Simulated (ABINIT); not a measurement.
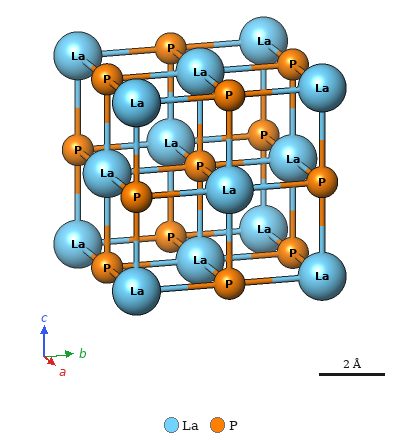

**Figure 1.** The input geometry (ball-and-stick view of the cell 4 times as large as that of the calculation, set on its symmetry axes, seen slightly off an axis). An atom can appear more than once, as a periodic image. Near neighbours in the periodic cell (some may lie outside the picture): La has 6 P at 3.01 Å; P has 6 La at 3.01 Å.

## Geometry relaxation, with input and output: LaP (part 1 of 3)

System: LaP (Fm-3m, 2 atoms in the cell).
Method: Kohn-Sham DFT of a periodic cell, LDA, HGH LDA semicore, no spin polarisation (ABINIT 10.8.3).

The structure derives from an entry of the Crystallography Open Database.

## Log
```
.Version 10.8.3 of ABINIT
 Symmetries : space group Fm -3 m (#225); Bravais cF (face-center cubic)
================================================================================
 Values of the parameters that define the memory need of the present run
     intxc =       0    ionmov =       2      iscf =       7    lmnmax =       7
     lnmax =       7     mgfft =      54  mpssoang =       4    mqgrid =    3001
     natom =       2  nloc_mem =       1    nspden =       1   nspinor =       1
    nsppol =       1      nsym =      48    n1xccc =       0    ntypat =       2
    occopt =       3   xclevel =       1
       mpw =        5855          nfft =      157464          nkpt =          16
================================================================================
================================================================================

--------------------------------------------------------------------------------
------------- Echo of variables that govern the present computation ------------
--------------------------------------------------------------------------------
 -outvars: echo values of preprocessed input variables --------
            acell      1.0000000000E+00  1.0000000000E+00  1.0000000000E+00 Bohr
              amu      1.38905500E+02  3.09737620E+01
          chkprim           0
      chksymtnons           0
          dilatmx      1.08000000E+00
             ecut      4.10000000E+01 Hartree
           ecutsm      5.00000000E-01 Hartree
           ionmov           2
              ixc           7
         kptrlatt        6    0    0      0    6    0      0    0    6
          kptrlen      4.83050094E+01
            natom           2
            nband          15
            ngfft          54      54      54
             nkpt          16
            nstep          80
             nsym          48
            ntime          50
           ntypat           2
           occopt           3
          optcell           2
           prtden           0
        prtebands           0
           prteig           0
            prtwf           0
            rprim      0.0000000000E+00  5.6927999504E+00  5.6927999504E+00
                       5.6927999504E+00  0.0000000000E+00  5.6927999504E+00
                       5.6927999504E+00  5.6927999504E+00  0.0000000000E+00
          spgroup         225
           tolmxf      2.00000000E-05
           tolsym      1.00000000E-06
           tolvrs      1.00000000E-12
           tsmear      1.83747000E-03 Hartree
            typat      1  2
           xangst      0.0000000000E+00  0.0000000000E+00  0.0000000000E+00
                       3.0124999979E+00  3.0124999979E+00  3.0124999979E+00
            xcart      0.0000000000E+00  0.0000000000E+00  0.0000000000E+00
                       5.6927999504E+00  5.6927999504E+00  5.6927999504E+00
             xred      0.0000000000E+00  0.0000000000E+00  0.0000000000E+00
                       5.0000000000E-01  5.0000000000E-01  5.0000000000E-01
            znucl       57.00000   15.00000

================================================================================

 chkinp: Checking input parameters for consistency.

================================================================================
== DATASET  1 ==================================================================

--- !DatasetInfo
iteration_state: {dtset: 1, }
dimensions: {natom: 2, nkpt: 16, mband: 15, nsppol: 1, nspinor: 1, nspden: 1, mpw: 5855, }
cutoff_energies: {ecut:  41.0, pawecutdg:  -1.0, }
electrons: {nelect:   1.60000000E+01, charge:   0.00000000E+00, occopt:   3.00000000E+00, tsmear:   1.83747000E-03, }
meta: {optdriver: 0, ionmov: 2, optcell: 2, iscf: 7, paral_kgb: 0, }
...

 Exchange-correlation functional for the present dataset will be:
  LDA: Perdew-Wang 92 LSD fit to Ceperley-Alder data - ixc=7
  J.P.Perdew and Y.Wang, PRB 45, 13244 (1992)

 Real(R)+Recip(G) space primitive vectors, cartesian coordinates (Bohr,Bohr^-1):
 R(1)=  0.0000000  5.6928000  5.6928000  G(1)= -0.0878302  0.0878302  0.0878302
 R(2)=  5.6928000  0.0000000  5.6928000  G(2)=  0.0878302 -0.0878302  0.0878302
 R(3)=  5.6928000  5.6928000  0.0000000  G(3)=  0.0878302  0.0878302 -0.0878302
 Unit cell volume ucvol=  3.6898419E+02 bohr^3
 Angles (23,13,12)=  6.00000000E+01  6.00000000E+01  6.00000000E+01 degrees

 getcut: wavevector=  0.0000  0.0000  0.0000  ngfft=  54  54  54
         ecut(hartree)=     47.822   => boxcut(ratio)=   2.15537

--- Pseudopotential description ------------------------------------------------
- pspini: atom type   1  psp file is ./La_sc.hgh
  57.00000  11.00000     10605                znucl, zion, pspdat
    3    1    3    0      2001   0.00000      pspcod,pspxc,lmax,lloc,mmax,r2well

 pspatm : COMMENT -
  the projectors are not normalized,
  so that the KB energies are not consistent with
  definition in PRB44, 8503 (1991).
  However, this does not influence the results obtained hereafter.

- pspini: atom type   2  psp file is ./P.hgh
  15.00000   5.00000     10605                znucl, zion, pspdat
    3    1    1    0      2001   0.00000      pspcod,pspxc,lmax,lloc,mmax,r2well

 pspatm : COMMENT -
  the projectors are not normalized,
  so that the KB energies are not consistent with
  definition in PRB44, 8503 (1991).
  However, this does not influence the results obtained hereafter.

   8.73667618E+02                                ecore*ucvol(ha*bohr**3)
--------------------------------------------------------------------------------

================================================================================

=== [ionmov= 2] Broyden-Fletcher-Goldfarb-Shanno method (forces)
================================================================================

--- Iteration: ( 1/50) Internal Cycle: (1/1)
--------------------------------------------------------------------------------

---SELF-CONSISTENT-FIELD CONVERGENCE--------------------------------------------

--- !BeginCycle
iteration_state: {dtset: 1, itime: 1, icycle: 1, }
solver: {iscf: 7, nstep: 80, nline: 4, wfoptalg: 0, }
tolerances: {tolvrs: 1.00E-12, }
...

     iter   Etot(hartree)      deltaE(h)  residm     vres2
 ETOT  1  -37.887802807114    -3.789E+01 4.218E-02 1.082E+04
 ETOT  2  -38.422011346570    -5.342E-01 1.946E-01 8.403E+02
 ETOT  3  -38.483120776888    -6.111E-02 3.779E-02 4.909E+01
 ETOT  4  -38.486627955839    -3.507E-03 2.666E-02 4.064E-01
 ETOT  5  -38.486776713871    -1.488E-04 8.752E-03 2.112E-02
 ETOT  6  -38.486803626887    -2.691E-05 1.092E-02 5.579E-02
 ETOT  7  -38.486815728326    -1.210E-05 1.141E-02 9.273E-04
 ETOT  8  -38.486817505986    -1.778E-06 1.265E-02 7.047E-03
 ETOT  9  -38.486818771658    -1.266E-06 5.063E-03 8.776E-04
 ETOT 10  -38.486819040751    -2.691E-07 3.993E-03 2.068E-04
 ETOT 11  -38.486819129061    -8.831E-08 2.766E-03 1.090E-06
 ETOT 12  -38.486819151237    -2.218E-08 1.561E-03 2.395E-05
 ETOT 13  -38.486819160310    -9.073E-09 1.400E-03 1.216E-05
 ETOT 14  -38.486819163932    -3.622E-09 9.244E-04 1.121E-07
 ETOT 15  -38.486819164930    -9.985E-10 7.634E-04 1.564E-07
 ETOT 16  -38.486819165299    -3.691E-10 6.662E-04 4.024E-08
 ETOT 17  -38.486819165414    -1.148E-10 4.968E-04 3.889E-07
 ETOT 18  -38.486819164506     9.085E-10 5.657E-04 1.501E-05
 ETOT 19  -38.486819165404    -8.985E-10 3.920E-04 1.276E-06
 ETOT 20  -38.486819165339     6.485E-11 4.583E-04 2.284E-06
 ETOT 21  -38.486819165396    -5.710E-11 3.519E-04 1.572E-06
 ETOT 22  -38.486819165489    -9.243E-11 3.346E-04 1.618E-07
 ETOT 23  -38.486819165499    -1.070E-11 3.425E-04 1.957E-08
 ETOT 24  -38.486819165501    -1.805E-12 3.347E-04 2.126E-09
 ETOT 25  -38.486819165501    -2.203E-13 3.475E-04 4.591E-12
 ETOT 26  -38.486819165502    -3.055E-13 3.444E-04 1.931E-10
 ETOT 27  -38.486819165503    -9.024E-13 3.578E-04 5.246E-11
 ETOT 28  -38.486819165501     1.982E-12 3.570E-04 8.595E-11
 ETOT 29  -38.486819165502    -1.826E-12 3.684E-04 1.218E-10
 ETOT 30  -38.486819165501     1.528E-12 3.690E-04 3.312E-11
 ETOT 31  -38.486819165503    -1.755E-12 3.763E-04 5.417E-14

 At SCF step   31       vres2   =  5.42E-14 < tolvrs=  1.00E-12 =>converged.

 Cartesian components of stress tensor (hartree/bohr^3)
  sigma(1 1)=  1.06497347E-04  sigma(3 2)=  0.00000000E+00
  sigma(2 2)=  1.06497347E-04  sigma(3 1)=  0.00000000E+00
  sigma(3 3)=  1.06497347E-04  sigma(2 1)=  0.00000000E+00

--- !ResultsGS
iteration_state: {dtset: 1, itime: 1, icycle: 1, }
comment   : Summary of ground state results
lattice_vectors:
- [  0.0000000,   5.6928000,   5.6928000, ]
- [  5.6928000,   0.0000000,   5.6928000, ]
- [  5.6928000,   5.6928000,   0.0000000, ]
lattice_lengths: [   8.05083,    8.05083,    8.05083, ]
lattice_angles: [ 60.000,  60.000,  60.000, ] # degrees, (23, 13, 12)
lattice_volume:   3.6898419E+02
convergence: {deltae: -1.755E-12, res2:  5.417E-14, residm:  3.763E-04, diffor: null, }
etotal    :  -3.84868192E+01
entropy   :   0.00000000E+00
fermie    :   1.82433253E-01
cartesian_stress_tensor: # hartree/bohr^3
- [  1.06497347E-04,   0.00000000E+00,   0.00000000E+00, ]
- [  0.00000000E+00,   1.06497347E-04,   0.00000000E+00, ]
- [  0.00000000E+00,   0.00000000E+00,   1.06497347E-04, ]
pressure_GPa:  -3.1333E+00
xred      :
- [  0.0000E+00,   0.0000E+00,   0.0000E+00, La]
- [  5.0000E-01,   5.0000E-01,   5.0000E-01,  P]
cartesian_forces: # hartree/bohr
- [ -0.00000000E+00,  -0.00000000E+00,  -0.00000000E+00, ]
- [ -0.00000000E+00,  -0.00000000E+00,  -0.00000000E+00, ]
force_length_stats: {min:   0.00000000E+00, max:   0.00000000E+00, mean:   0.00000000E+00, }
...

 Integrated electronic density in atomic spheres:
 ------------------------------------------------
 Atom  Sphere_radius  Integrated_density
    1        2.00000          6.00366171
    2        2.00000          2.75548232

---OUTPUT-----------------------------------------------------------------------

 Cartesian coordinates (xcart) [bohr]
  0.00000000000000E+00  0.00000000000000E+00  0.00000000000000E+00
  5.69279995040000E+00  5.69279995040000E+00  5.69279995040000E+00
 Reduced coordinates (xred)
  0.00000000000000E+00  0.00000000000000E+00  0.00000000000000E+00
  5.00000000000000E-01  5.00000000000000E-01  5.00000000000000E-01
 Cartesian forces (fcart) [Ha/bohr]; max,rms= 0.00000E+00 0.00000E+00 (free atoms)
 -0.00000000000000E+00 -0.00000000000000E+00 -0.00000000000000E+00
 -0.00000000000000E+00 -0.00000000000000E+00 -0.00000000000000E+00
 Gradient of E wrt nuclear positions in reduced coordinates (gred)
  0.00000000000000E+00  0.00000000000000E+00  0.00000000000000E+00
  0.00000000000000E+00  0.00000000000000E+00  0.00000000000000E+00
 Scale of Primitive Cell (acell) [bohr]
  1.00000000000000E+00  1.00000000000000E+00  1.00000000000000E+00
 Real space primitive translations (rprimd) [bohr]
  0.00000000000000E+00  5.69279995040000E+00  5.69279995040000E+00
  5.69279995040000E+00  0.00000000000000E+00  5.69279995040000E+00
  5.69279995040000E+00  5.69279995040000E+00  0.00000000000000E+00
 Unitary Cell Volume (ucvol) [Bohr^3]=  3.68984194536892E+02
 Angles (23,13,12)= [degrees]
  6.00000000000000E+01  6.00000000000000E+01  6.00000000000000E+01
 Lengths [Bohr]
  8.05083489773256E+00  8.05083489773256E+00  8.05083489773256E+00
 Stress tensor in cartesian coordinates (strten) [Ha/bohr^3]
  1.06497347384022E-04  0.00000000000000E+00  0.00000000000000E+00
  0.00000000000000E+00  1.06497347384021E-04  0.00000000000000E+00
  0.00000000000000E+00  0.00000000000000E+00  1.06497347384021E-04
 Total energy (etotal) [Ha]= -3.84868191655027E+01

--- Iteration: ( 2/50) Internal Cycle: (1/1)
--------------------------------------------------------------------------------

---SELF-CONSISTENT-FIELD CONVERGENCE--------------------------------------------

--- !BeginCycle
iteration_state: {dtset: 1, itime: 2, icycle: 1, }
solver: {iscf: 7, nstep: 80, nline: 4, wfoptalg: 0, }
tolerances: {tolvrs: 1.00E-12, }
...

     iter   Etot(hartree)      deltaE(h)  residm     vres2
 ETOT  1  -38.487048338389    -3.849E+01 6.248E-03 2.269E+00
 ETOT  2  -38.487135621588    -8.728E-05 8.141E-04 1.911E-01
 ETOT  3  -38.487147457223    -1.184E-05 2.518E-04 4.061E-02
 ETOT  4  -38.487149864978    -2.408E-06 5.317E-04 2.455E-04
 ETOT  5  -38.487149886771    -2.179E-08 2.261E-04 2.697E-06
 ETOT  6  -38.487149888778    -2.008E-09 4.854E-04 2.796E-06
 ETOT  7  -38.487149889417    -6.384E-10 2.134E-04 4.868E-08
 ETOT  8  -38.487149889543    -1.263E-10 4.525E-04 1.068E-07
 ETOT  9  -38.487149889593    -4.944E-11 2.760E-04 1.362E-08
 ETOT 10  -38.487149889606    -1.366E-11 4.227E-04 1.704E-09
 ETOT 11  -38.487149889611    -4.576E-12 4.188E-04 2.040E-09
 ETOT 12  -38.487149889613    -2.032E-12 3.935E-04 7.643E-11
 ETOT 13  -38.487149889613    -4.690E-13 4.061E-04 6.257E-12
 ETOT 14  -38.487149889613     2.842E-14 3.644E-04 1.531E-10
 ETOT 15  -38.487149889612     8.171E-13 1.643E-04 1.718E-10
 ETOT 16  -38.487149889613    -5.613E-13 3.353E-04 5.520E-10
 ETOT 17  -38.487149889614    -5.258E-13 1.513E-04 2.551E-10
 ETOT 18  -38.487149889613     4.334E-13 3.067E-04 2.965E-10
 ETOT 19  -38.487149889614    -4.476E-13 1.383E-04 2.602E-10
 ETOT 20  -38.487149889614    -3.197E-13 2.788E-04 2.538E-10
 ETOT 21  -38.487149889613     7.105E-13 1.256E-04 2.500E-10
 ETOT 22  -38.487149889613     1.208E-13 2.519E-04 5.450E-10
 ETOT 23  -38.487149889614    -8.669E-13 1.133E-04 2.959E-12
 ETOT 24  -38.487149889613     1.272E-12 2.264E-04 4.552E-13

 At SCF step   24       vres2   =  4.55E-13 < tolvrs=  1.00E-12 =>converged.

 Cartesian components of stress tensor (hartree/bohr^3)
  sigma(1 1)=  8.12511201E-05  sigma(3 2)=  0.00000000E+00
  sigma(2 2)=  8.12511201E-05  sigma(3 1)=  0.00000000E+00
  sigma(3 3)=  8.12511201E-05  sigma(2 1)=  0.00000000E+00

--- !ResultsGS
iteration_state: {dtset: 1, itime: 2, icycle: 1, }
comment   : Summary of ground state results
lattice_vectors:
- [  0.0000000,   5.6746119,   5.6746119, ]
- [  5.6746119,   0.0000000,   5.6746119, ]
- [  5.6746119,   5.6746119,   0.0000000, ]
lattice_lengths: [   8.02511,    8.02511,    8.02511, ]
lattice_angles: [ 60.000,  60.000,  60.000, ] # degrees, (23, 13, 12)
lattice_volume:   3.6545886E+02
convergence: {deltae:  1.272E-12, res2:  4.552E-13, residm:  2.264E-04, diffor: null, }
etotal    :  -3.84871499E+01
entropy   :   0.00000000E+00
fermie    :   1.84994221E-01
cartesian_stress_tensor: # hartree/bohr^3
- [  8.12511201E-05,   0.00000000E+00,   0.00000000E+00, ]
- [  0.00000000E+00,   8.12511201E-05,   0.00000000E+00, ]
- [  0.00000000E+00,   0.00000000E+00,   8.12511201E-05, ]
pressure_GPa:  -2.3905E+00
xred      :
- [  0.0000E+00,   0.0000E+00,   0.0000E+00, La]
- [  5.0000E-01,   5.0000E-01,   5.0000E-01,  P]
cartesian_forces: # hartree/bohr
- [ -0.00000000E+00,  -0.00000000E+00,  -0.00000000E+00, ]
- [ -0.00000000E+00,  -0.00000000E+00,  -0.00000000E+00, ]
force_length_stats: {min:   0.00000000E+00, max:   0.00000000E+00, mean:   0.00000000E+00, }
...

 Integrated electronic density in atomic spheres:
 ------------------------------------------------
 Atom  Sphere_radius  Integrated_density
    1        2.00000          6.05008311
    2        2.00000          2.78776491

---OUTPUT-----------------------------------------------------------------------

 Cartesian coordinates (xcart) [bohr]
  0.00000000000000E+00  0.00000000000000E+00  0.00000000000000E+00
  5.67461190758284E+00  5.67461190758284E+00  5.67461190758284E+00
 Reduced coordinates (xred)
  0.00000000000000E+00  0.00000000000000E+00  0.00000000000000E+00
  5.00000000000000E-01  5.00000000000000E-01  5.00000000000000E-01
 Cartesian forces (fcart) [Ha/bohr]; max,rms= 0.00000E+00 0.00000E+00 (free atoms)
 -0.00000000000000E+00 -0.00000000000000E+00 -0.00000000000000E+00
 -0.00000000000000E+00 -0.00000000000000E+00 -0.00000000000000E+00
 Gradient of E wrt nuclear positions in reduced coordinates (gred)
  0.00000000000000E+00  0.00000000000000E+00  0.00000000000000E+00
  0.00000000000000E+00  0.00000000000000E+00  0.00000000000000E+00
 Scale of Primitive Cell (acell) [bohr]
  8.02511312090751E+00  8.02511312090751E+00  8.02511312090751E+00
 Real space primitive translations (rprimd) [bohr]
  0.00000000000000E+00  5.67461190758284E+00  5.67461190758284E+00
  5.67461190758284E+00  0.00000000000000E+00  5.67461190758284E+00
  5.67461190758284E+00  5.67461190758284E+00  0.00000000000000E+00
 Unitary Cell Volume (ucvol) [Bohr^3]=  3.65458856325233E+02
 Angles (23,13,12)= [degrees]
  6.00000000000000E+01  6.00000000000000E+01  6.00000000000000E+01
 Lengths [Bohr]
  8.02511312090751E+00  8.02511312090751E+00  8.02511312090751E+00
 Stress tensor in cartesian coordinates (strten) [Ha/bohr^3]
  8.12511200890343E-05  0.00000000000000E+00  0.00000000000000E+00
  0.00000000000000E+00  8.12511200890360E-05  0.00000000000000E+00
  0.00000000000000E+00  0.00000000000000E+00  8.12511200890403E-05
 Total energy (etotal) [Ha]= -3.84871498896126E+01

 Difference of energy with previous step (new-old):
           Absolute (Ha)=-3.30724E-04
           Relative     =-8.59314E-06

--- Iteration: ( 3/50) Internal Cycle: (1/1)
--------------------------------------------------------------------------------

---SELF-CONSISTENT-FIELD CONVERGENCE--------------------------------------------

--- !BeginCycle
iteration_state: {dtset: 1, itime: 3, icycle: 1, }
solver: {iscf: 7, nstep: 80, nline: 4, wfoptalg: 0, }
tolerances: {tolvrs: 1.00E-12, }
...
```

Time and hardware: a run of the LDA cell relaxation behind this (2 atoms in its input) needed 94 s (wall time) on 4 MPI ranks of Intel Xeon 6975P-C (Granite Rapids). Launch command: `mpirun --bind-to none -np 4 abinit run.abi > log 2>&1`. The host was shared with other jobs, which can slow a run.
